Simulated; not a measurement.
## HfB: field-gradient calculation

System: HfB (Fm-3m, 2 atoms in the cell).
Method: DFT, PBE, plane-wave PAW, default files, scalar-relativistic, no spin polarisation.

The structure derives from an entry of the Crystallography Open Database. Figures and captions count atoms from 1; the log counts them from 0 in places.

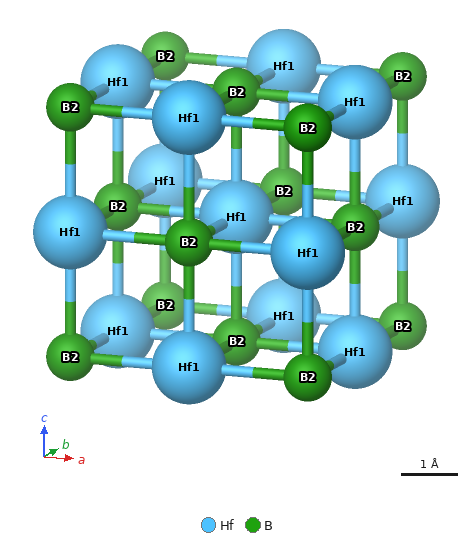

Figure 1. The structure as given in the input (ball-and-stick view of the cell 4 times as large as that of the calculation, set on its symmetry axes, seen slightly off an axis; atoms are numbered from 1 in the order of the input).

### Input file
```yaml
crystal:
  lattice:
    - [0.0, 2.31, 2.31]
    - [2.31, 0.0, 2.31]
    - [2.31, 2.31, 0.0]
  atoms:
    - { symbol: Hf, position: [0.5, 0.5, 0.5] }
    - { symbol: B, position: [0.0, 0.0, 0.0] }
kpoints:
  mp_grid: { grid: [12, 12, 12] }
scf:
  occupations: { method: fermi_dirac, width: 0.05 }
hamiltonian:
  xc: pbe
  pseudopotentials: { kind: paw }
output:
  forces: true
  stress: true
  populations: true
  efg:
    quadrupole_moments_barn: { Hf: 3.365, B: 0.04059 }
    contact_densities: true
  write_density: true
  write_potential: true
  elf: true
  volumetric_format: npy
```

Run on 1 thread of Arm Neoverse V1, 112 GiB of memory available, shared host.

Run as:
```bash
dft run input.yaml --threads 1 --pin off --max-ram 3072MiB --backend cpu --events-out ev --progress --plain --runs-dir out
```

### Log
```
Hf: output.efg is read without spin–orbit coupling, which moves field gradients at and beside such atoms by some per cent and up to a factor of two; PAW files take it under magnetization.noncollinear and magnetization.spin_orbit
Engine: dft, aarch64-unknown-linux-gnu
Pseudopotentials: kind: paw
Pseudopotential: Hf, paw, valence charge 26, recommended cutoff 420 eV (normal), Hf.paw
Pseudopotential: B, paw, valence charge 3, recommended cutoff 420 eV (normal), B.paw
Functional definition: PBE
  parameter kappa = 0.804
  parameter beta = 0.06672455060314922
  exchange = pbe_x(kappa = kappa, mu = beta*pi^2/3)
  correlation = pbe_c(beta = beta)
Crystal: 2 atoms, lattice volume = 24.653 Å³
Basis set: ecut = 420 eV, 531 PW (Γ), exchange–correlation on 48×48×48 points (8 copies of the dense FFT grid, shifted against one another)
Bands: 19, of which v1, the nominal top of the filled ones, is band 15 counted from 1 (14 counted from 0)
Symmetry: 48 space group operations
Space group: Fm-3m (ITA 225), of the structure as read, at distance tolerance 2.9e-5 Å
k-points: 72 of 1728
Non-local potential: Hf, projectors of the file, l = 0: 3, l = 1: 2, l = 2: 2, l = 3: 3
Non-local potential: B, projectors of the file, l = 0: 2, l = 1: 2, l = 2: 1
PAW form: soft (Blöchl's): semilocal exchange-correlation on the pseudo side does not see the compensation charge
PAW one-centre angular grid: Hf, 590 points (default); XC on 64 Gauss nodes
PAW one-centre angular grid: B, 110 points (default); XC on 64 Gauss nodes
Initial density: superposition of atomic densities (neutral atoms: chi_scale 0, normalization atom), corrected by the library's trained network
Initial wavefunctions: pseudopotential atomic-orbital guess
Functional: x = pbe(κ = 0.804, μ = 0.2195149727645171), c = pbe(β = 0.06672455060314922)
SCF iter   1: F=—  HF=-15877.818911 eV  |F-HF|=—  |Δ(HF+E_count)|=         —  Δρ=2.66e-3  dr2=1.11e-3  ethr=1.77e-3  ⟨swp⟩=5.2  Hψ=5835  notcnv=0
preconditioner: auto → Kerker (q_TF=auto, 2.803 Å⁻¹)  [metal: Δε(μ)=0.111 eV  Ē_g=18.117 eV  σ=0.050 eV  W_gap=0.42  n_scr=14 (ndim 8)  ℏωp=38.9 eV  f_vac=0.000  D(μ)=0.67/eV (n_scr^D=0)]
SCF iter   2: F=—  HF=-15877.818743 eV  |F-HF|=—  |Δ(HF+E_count)|=   1.68e-4  Δρ=1.71e-3  dr2=5.10e-4  ethr=3.81e-6  ⟨swp⟩=2.1  Hψ=2625  notcnv=0
SCF iter   3: F=—  HF=-15877.818784 eV  |F-HF|=—  |Δ(HF+E_count)|=   4.12e-5  Δρ=5.30e-4  dr2=4.67e-5  ethr=1.76e-6  ⟨swp⟩=2.0  Hψ=2318  notcnv=0
SCF iter   4: F=—  HF=-15877.818699 eV  |F-HF|=—  |Δ(HF+E_count)|=   8.56e-5  Δρ=2.15e-4  dr2=6.70e-6  ethr=1.61e-7  ⟨swp⟩=2.3  Hψ=2433  notcnv=0
SCF iter   5: F=—  HF=-15877.818704 eV  |F-HF|=—  |Δ(HF+E_count)|=   5.72e-6  Δρ=5.03e-5  dr2=2.23e-7  ethr=2.31e-8  ⟨swp⟩=2.8  Hψ=2400  notcnv=0
SCF iter   6: F=—  HF=-15877.818703 eV  |F-HF|=—  |Δ(HF+E_count)|=   1.55e-6  Δρ=1.65e-5  dr2=1.82e-8  ethr=3.45e-10  ⟨swp⟩=11.6  Hψ=12881  notcnv=0
SCF iter   7: F=-15877.818703 eV  HF=-15877.818703 eV  |F-HF|=5.24e-10  |Δ(HF+E_count)|=   1.60e-7  Δρ=2.40e-6  dr2=4.87e-10  ethr=6.29e-11  ⟨swp⟩=9.3  Hψ=8993  notcnv=0
SCF 1 converged in 7 iterations: F = -15877.818703 eV  dr2 = 4.87e-10
  greatest PAW one-centre occupation: 0.998 electrons in one spin orbital (limit 2), on the Hf atom at site 0 (counted from 0), in its partial waves of l = 0
```

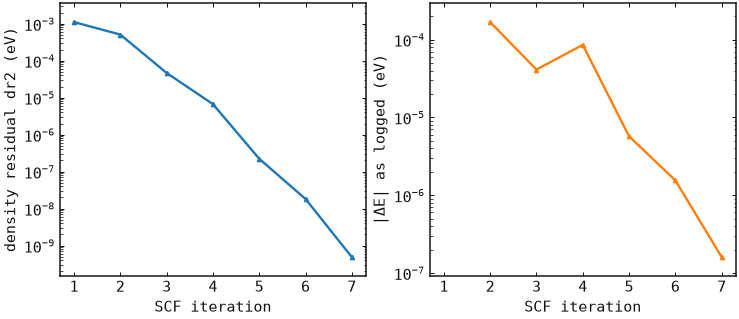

Figure 2. Convergence of the self-consistent field: density residual dr2 and size of the energy change against the SCF iteration. The residual falls at every step.

```
SCF converged after 7 iterations
Free energy (F): -15877.818703 eV
Harris-Foulkes:  -15877.818703 eV  (|F-HF|=5.24e-10)
Internal energy: -15877.812919 eV  (E = F + TS)
E sigma→0 (E₀):  -15877.815811 eV
Entropy (-TS):   -0.005784 eV (-2.892 meV/atom)
Fermi energy:    19.681640 eV
--- Per-component energies (eV) ---
  E_band       = 120.907201
  E_kinetic    = 478.970872
  E_local      = -5013.003402  (includes V_loc(G=0)·N_el)
  E_nonlocal   = -1229.744471
  E_hartree    = 2389.011308
  E_xc         = -335.098166
  E_vxc        = -308.237967  (∫ρ·V_xc dr)
  E_paw        = -7008.654493  (= ΣΔE_a)
  E_vpaw       = 1414.900143  (= ΣTr[D̂ρ^β])
  E_aug_tail   = -0.000005  (compensation charges beyond the density's cutoff)
  E_ewald      = -5159.294563
  E_smearing   = -0.005784  (= −TS)
  E_closure    = 0.000000  (closes the sum)
  Σ components = -15877.818703   (vs F -15877.818703, Δ=0.00e0)
--- Forces (eV/Å), atoms counted from 1 ---
  atom   1  Hf     0.00000000    -0.00000000    -0.00000000
  atom   2  B     -0.00000000     0.00000000     0.00000000
  max |Σ_I F_I| component: 6.85e-29 eV/Å
--- Stress (GPa, compression-positive) ---
       29.855623       0.000000      -0.000000
        0.000000      29.855623       0.000000
       -0.000000      -0.000000      29.855623
  P = ⅓ Tr σ = 29.8556 GPa (298.556 kbar)
--- PAW observables at the nuclei: V_zz in 10²¹ V/m², potentials from the cell's mean, atoms counted from 1 ---
  atom   1  Hf V_zz =    -0.000000   η = 0.0000   by run symmetry: forbidden   C_q = -0.0000 MHz
            electrostatic potential = -14185.406683 V   contact ρ = 7528614.729266 e/Å³
  atom   2  B  V_zz =    +0.000000   η = 0.0000   by run symmetry: forbidden   C_q = +0.0000 MHz
            electrostatic potential = -338.132837 V   contact ρ = 488.832091 e/Å³
--- Band table (eV; the first three rows and the last of 72) ---
  k-point 0: bands = ["-40.2234", "-8.7247", "-8.7247", "-8.7247", "9.7894", "9.7898", "9.7898", "9.7898", "9.8810", "9.8810", "9.8810", "10.0925", "21.8278", "21.8278", "21.8278", "23.6961", "23.6961", "23.6961", "23.8440"]
  k-point 1: bands = ["-40.2204", "-8.7765", "-8.7299", "-8.7299", "9.7862", "9.7926", "9.7940", "9.7940", "9.8767", "9.8767", "9.8812", "10.2955", "21.1734", "21.6478", "21.6478", "22.6233", "22.6233", "24.0346", "25.4962"]
  k-point 2: bands = ["-40.2121", "-8.9157", "-8.7441", "-8.7441", "9.7805", "9.8015", "9.8055", "9.8055", "9.8655", "9.8655", "9.8817", "10.8710", "19.9564", "20.6356", "20.6356", "22.8687", "22.8687", "24.4693", "27.4301"]
  k-point 71: bands = ["-40.1628", "-9.1868", "-9.1868", "-8.9879", "9.8179", "9.8236", "9.8236", "9.8318", "9.8481", "9.8481", "9.8545", "14.0148", "18.3302", "18.3302", "18.3827", "25.1778", "25.1778", "27.5356", "27.6626"]
--- Löwdin populations: 2 sites ---
  site symbol       q [e]
     0     Hf     25.4256
     1      B      3.5516
  spilling = 0.000787 (of n_electrons = 29.000000)
```

### File populations.tsv
```
# site	symbol	l	j	q
# orbitals = lowdin
# n_electrons = 29.000000
# spilling = 0.000787
0	Hf	0_5S	-	1.924253
0	Hf	0_6S	-	0.448147
0	Hf	1_5P	-	5.958418
0	Hf	2_5D	-	3.113806
0	Hf	3_4F	-	13.980936
1	B	0_2S	-	1.021474
1	B	1_2P	-	2.530150
```

### File rho_z.tsv
```
# z_ang	rho[e/angstrom^3]
# format = dft-planar-average/11
# lattice	0.000000000	2.310000000	2.310000000
# lattice	2.310000000	0.000000000	2.310000000
# lattice	2.310000000	2.310000000	0.000000000
# sites	2
# site	72	2.310000000	2.310000000	2.310000000
# site	5	0.000000000	0.000000000	0.000000000
0.000000	3.586962e-1
0.136118	3.615042e-1
0.272236	3.704660e-1
0.408354	3.897524e-1
0.544472	4.326943e-1
0.680590	5.255415e-1
0.816708	7.046412e-1
0.952826	1.003471e0
1.088944	1.430177e0
1.225062	1.944970e0
1.361181	2.454060e0
1.497299	2.832788e0
1.633417	2.973282e0
1.769535	2.832788e0
1.905653	2.454060e0
2.041771	1.944970e0
2.177889	1.430177e0
2.314007	1.003471e0
2.450125	7.046412e-1
2.586243	5.255415e-1
2.722361	4.326943e-1
2.858479	3.897524e-1
2.994597	3.704660e-1
3.130715	3.615042e-1
```

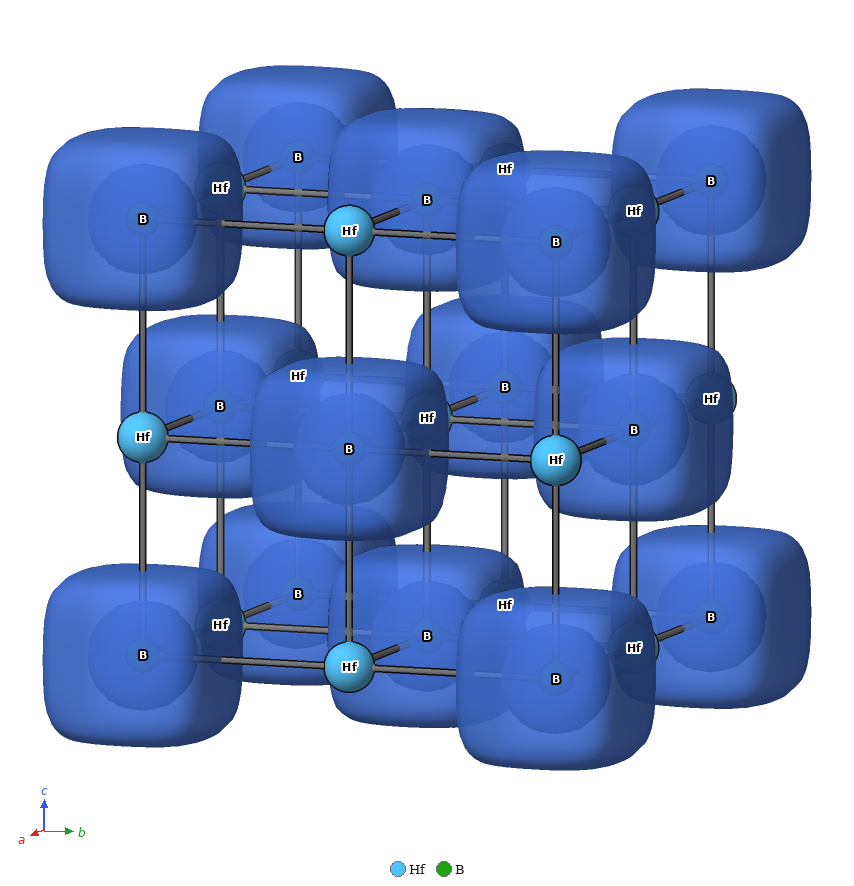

Figure 3. Isosurface of the electron localisation function at 0.6 (blue), seen slightly off an axis. Core shells and regions of very low density are left out. Sticks mark near contacts. The outline is the cell set on symmetry axes. Along the contacts the grid gives the following. Hf–B (2.31 Å): the ELF is about 0.25 at the midpoint (no shared pair; the contact is polar). Core electrons are frozen (PAW), so the fields are smoothed inside the atomic spheres.

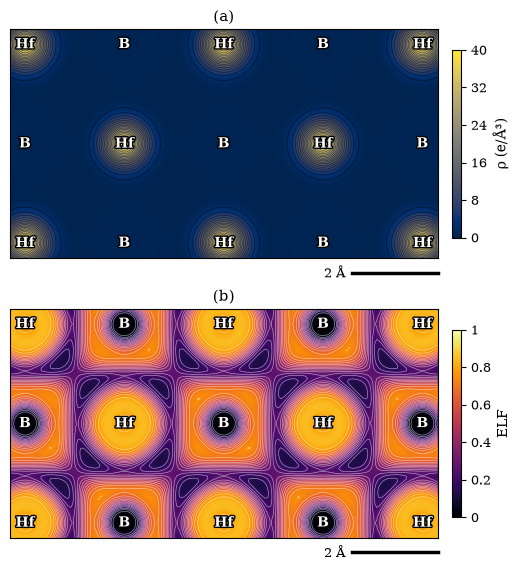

Figure 4. (a) valence electron density; (b) electron localisation function on the (100) plane of the conventional cell. Atoms in the plane: Hf and B. Hf–B (2.31 Å): ρ is about 0.51 e/Å³ halfway; the ELF is about 0.25 at the midpoint (a polar contact without a shared pair, in a metal). Away from the nuclei the density in this plane falls to 0.21 e/Å³ at its lowest. The strong features right at Hf lie inside the PAW spheres (semicore, d or f shells) and say nothing about bonding.

### Summary

| quantity | value |
| --- | --- |
| outcome | converged |
| space group (tolerance 0.01 Å) | Fm-3m (225) |
| electrons treated | 29 |
| free energy | −15877.8187 eV |
| Fermi energy | 19.682 eV |
| pressure | 29.86 GPa |
| field gradient V_zz (10²¹ V/m²) | zero at all sites |
| largest force (length of the vector) | under 0.001 eV/Å |
| wall time | 5.7 s |
| peak memory | 0.39 GiB |

### Notes

Warnings of the run: the field gradients leave out spin–orbit coupling. Spin–orbit coupling is left out, which matters for Hf. The cell is under a pressure of 30 GPa at this level, so it is not at its equilibrium volume.
